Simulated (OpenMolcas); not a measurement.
V³⁺: multiconfigurational calculation

- system: V³⁺, among 8 point charges of −0.5 e at 1.78 Å, cube (Oh), whose field is part of the energies.
- method: state-averaged SS-CASPT2, IPEA shift 0.25, imaginary shift 0.1 hartree, closed shells 3s 3p correlated, active space 2 electrons in the shell 3d, basis ANO-RCC-VDZP, DKH2 scalar Hamiltonian, spin-orbit coupling by RASSI with atomic mean-field integrals (OpenMolcas)

Input file:
```
&GATEWAY
Coord
1

V 0.0 0.0 0.0
Basis=ANO-RCC-VDZP
Group=XYZ
NoMove
AngMom=0.0 0.0 0.0
AMFI
XField
4 Angstrom 0
1.027683 1.027683 1.027683 -0.500000
1.027683 1.027683 -1.027683 -0.500000
1.027683 -1.027683 1.027683 -0.500000
1.027683 -1.027683 -1.027683 -0.500000
&SEWARD
&RASSCF
FileOrb=start.orb
Symmetry=1
Spin=3
nActEl=2 0 0
Inactive=3 6
Ras2=5 0
CIRoot=10 10 1
SDav=10
CIMx=300
Iter=120 100
PrWF=0.3
OrbListing=Nothing
MaxOrb=0
>>> COPY $Project.JobIph JOB001
&RASSCF
FileOrb=start.orb
Symmetry=1
Spin=1
nActEl=2 0 0
Inactive=3 6
Ras2=5 0
CIRoot=15 15 1
SDav=15
CIMx=300
Iter=120 100
PrWF=0.3
OrbListing=Nothing
MaxOrb=0
>>> COPY $Project.JobIph JOB002
&RASSI
NrOfJobIphs=2 10 15
1 2 3 4 5 6 7 8 9 10
1 2 3 4 5 6 7 8 9 10 11 12 13 14 15
IphNames
JOB001
JOB002
EJob
SpinOrbit
DIPRint=1.0
SOCoupling=1000.0
Subsets=2
Property=9
'ANGMOM' 1 'ANGMOM' 2 'ANGMOM' 3 'MLTPL  1' 1 'MLTPL  1' 2 'MLTPL  1' 3
'AMFI' 1 'AMFI' 2 'AMFI' 3
SOProperty=3
'ANGMOM' 1 'ANGMOM' 2 'ANGMOM' 3
>>> COPY JOB001 $Project.JobIph
&CASPT2
Multistate=10 1 2 3 4 5 6 7 8 9 10
NoMult
Frozen=2 3
IPEA=0.25
Imaginary=0.1
MaxIter=60
WThr=0.0 0.3 0.05
PrWF=0.5
NoMix
>>> COPY JOB002 $Project.JobIph
&CASPT2
Multistate=15 1 2 3 4 5 6 7 8 9 10 11 12 13 14 15
NoMult
Frozen=2 3
IPEA=0.25
Imaginary=0.1
MaxIter=60
WThr=0.0 0.3 0.05
PrWF=0.5
NoMix
```

The file start.orb holds starting orbitals from an earlier step. A driver script formed the levels outside the program, from RASSI's spin-orbit matrix and the CASPT2 energies (for multi-state variants, the effective Hamiltonian), averaged over the components of each term or state. The log and the time are those of the CASPT2 step.

Command:
```bash
OMP_NUM_THREADS=1 MOLCAS_MEM=1689 MOLCAS_PROJECT=a pymolcas a.inp > a.log  # once for each step of the input, in one work folder
```

Output (extracts):
```
--- CASPT2 ---
Orbital specifications:
      -----------------------

      Symmetry species                           1   2
                                                ag  au
      Frozen orbitals                            2   3
      Inactive orbitals                          1   3
      Active orbitals                            5   0
      Secondary orbitals                         7  13
      Deleted orbitals                           0   0
      Number of basis functions                 15  19
Type of calculation                        SS-CASPT2
      Fock operator                              state-specific
      IPEA shift                                 0.25
      Real shift                                 0.00
      Imaginary shift                            0.10
      The input orbitals will be transformed to quasi-canonical
Reference energy:        -949.9597816263
      E2 (Non-variational):      -0.2078303505
      Shift correction:          -0.0000759239
      E2 (Variational):          -0.2079062744
      Total energy:            -950.1676879007
      Residual norm:              0.0000001071
      Reference weight:           0.96336
      Contributions to the CASPT2 correlation energy
      Active & Virtual Only:         -0.0032417888
      One Inactive Excited:          -0.0702870620
      Two Inactive Excited:          -0.1343014997
Reference energy:        -949.9497171114
      E2 (Non-variational):      -0.2103850944
      Shift correction:          -0.0000824950
      E2 (Variational):          -0.2104675894
      Total energy:            -950.1601847008
      Residual norm:              0.0000004838
      Reference weight:           0.96212
      Contributions to the CASPT2 correlation energy
      Active & Virtual Only:         -0.0035929900
      One Inactive Excited:          -0.0716423929
      Two Inactive Excited:          -0.1351497115
::    CASPT2 Root  1     Total energy:   -950.16768790
::    CASPT2 Root  2     Total energy:   -950.16018470
::    CASPT2 Root  3     Total energy:   -950.15842098
::    CASPT2 Root  4     Total energy:   -950.16052577
::    CASPT2 Root  5     Total energy:   -950.15141562
::    CASPT2 Root  6     Total energy:   -950.15225103
::    CASPT2 Root  7     Total energy:   -950.15142065
::    CASPT2 Root  8     Total energy:   -950.09519480
::    CASPT2 Root  9     Total energy:   -950.09516043
::    CASPT2 Root 10     Total energy:   -950.09521653
--- CASPT2 ---
Orbital specifications:
      -----------------------

      Symmetry species                           1   2
                                                ag  au
      Frozen orbitals                            2   3
      Inactive orbitals                          1   3
      Active orbitals                            5   0
      Secondary orbitals                         7  13
      Deleted orbitals                           0   0
      Number of basis functions                 15  19
Type of calculation                        SS-CASPT2
      Fock operator                              state-specific
      IPEA shift                                 0.25
      Real shift                                 0.00
      Imaginary shift                            0.10
      The input orbitals will be transformed to quasi-canonical
Reference energy:        -949.8922992162
      E2 (Non-variational):      -0.2211136569
      Shift correction:          -0.0001005033
      E2 (Variational):          -0.2212141602
      Total energy:            -950.1135133764
      Residual norm:              0.0000002719
      Reference weight:           0.95882
      Contributions to the CASPT2 correlation energy
      Active & Virtual Only:         -0.0082918143
      One Inactive Excited:          -0.0711877582
      Two Inactive Excited:          -0.1416340843
Reference energy:        -949.8922992162
      E2 (Non-variational):      -0.2211015844
      Shift correction:          -0.0001004929
      E2 (Variational):          -0.2212020773
      Total energy:            -950.1135012935
      Residual norm:              0.0000002722
      Reference weight:           0.95883
      Contributions to the CASPT2 correlation energy
      Active & Virtual Only:         -0.0082918180
      One Inactive Excited:          -0.0711875415
      Two Inactive Excited:          -0.1416222249
::    CASPT2 Root  1     Total energy:   -950.11351338
::    CASPT2 Root  2     Total energy:   -950.11350129
::    CASPT2 Root  3     Total energy:   -950.10643482
::    CASPT2 Root  4     Total energy:   -950.10645349
::    CASPT2 Root  5     Total energy:   -950.10606159
::    CASPT2 Root  6     Total energy:   -950.07678458
::    CASPT2 Root  7     Total energy:   -950.07207915
::    CASPT2 Root  8     Total energy:   -950.07369996
::    CASPT2 Root  9     Total energy:   -950.07311231
::    CASPT2 Root 10     Total energy:   -950.06715386
::    CASPT2 Root 11     Total energy:   -950.06710816
::    CASPT2 Root 12     Total energy:   -950.06449918
::    CASPT2 Root 13     Total energy:   -950.06469729
::    CASPT2 Root 14     Total energy:   -950.06473246
::    CASPT2 Root 15     Total energy:   -949.95536007
```

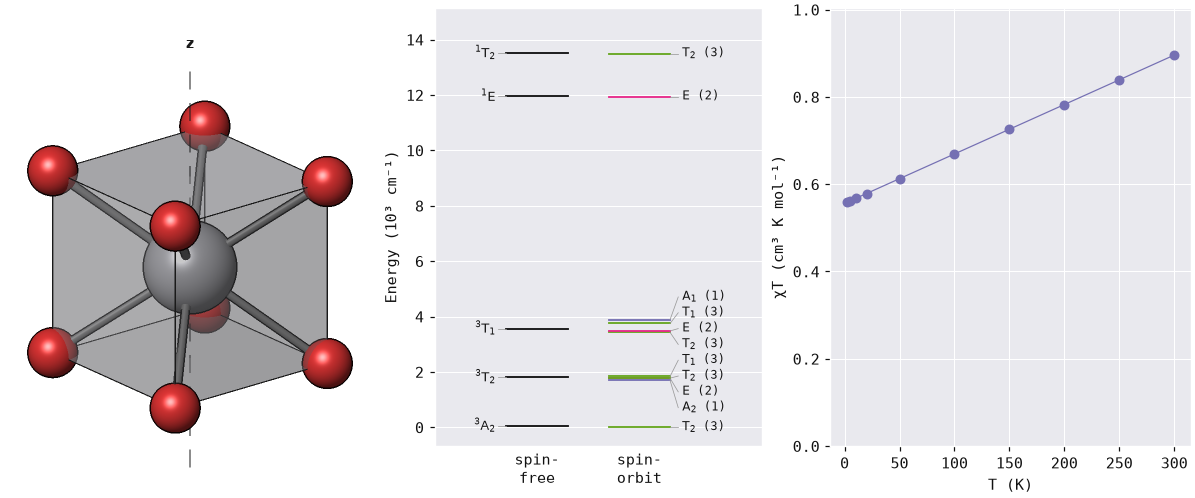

*V³⁺ (3d²) among 8 point charges of −0.5 e at 1.78 Å, arranged as: cube (Oh), with its levels and susceptibility. Labels give the representation in O, Td, D4 or D3 as the site allows (double group for half-integer spin) where it could be assigned and, in brackets, the degeneracy; spin-free states, where drawn, share the zero of the spin-orbit levels. Powder susceptibility by Van Vleck's formula.*

The ground level is T₂, 3-fold degenerate, 100 % from states of spin multiplicity 3. The next level lies at 1,700 cm⁻¹ (A₂). The lowest spin-free state is ³A₂, from the free-ion F term; of the same spin there follow at 1,750 cm⁻¹ (³T₂) and 3,510 cm⁻¹ (³T₁) above it. χT is 0.558 cm³ K mol⁻¹ at 2 K and 0.896 at 300 K, an effective moment of 2.68 μB.

Key numbers:

- outcome: converged; degenerate states are split by up to 462 cm⁻¹
- energy of the lowest spin-free term: −950.16769 hartree
- energy of the lowest spin-orbit level: −950.16795 hartree
- CASPT2 correlation energy: −0.2079 hartree
- largest spread among components of a term: 461.9 cm⁻¹
- lowest reference weight: 0.950
- hardware: 1 CPU thread, shared host
- wall time: 2.7 s

Notes:

The components of ³T2, which symmetry makes degenerate, are split by 462 cm⁻¹ in CASPT2, and those of 4 more by over 50 cm⁻¹. This is an artefact; the levels of such states rest on averages and are uncertain by about as much. Caveats: point charges lack covalency, field too small at true ligand charges.
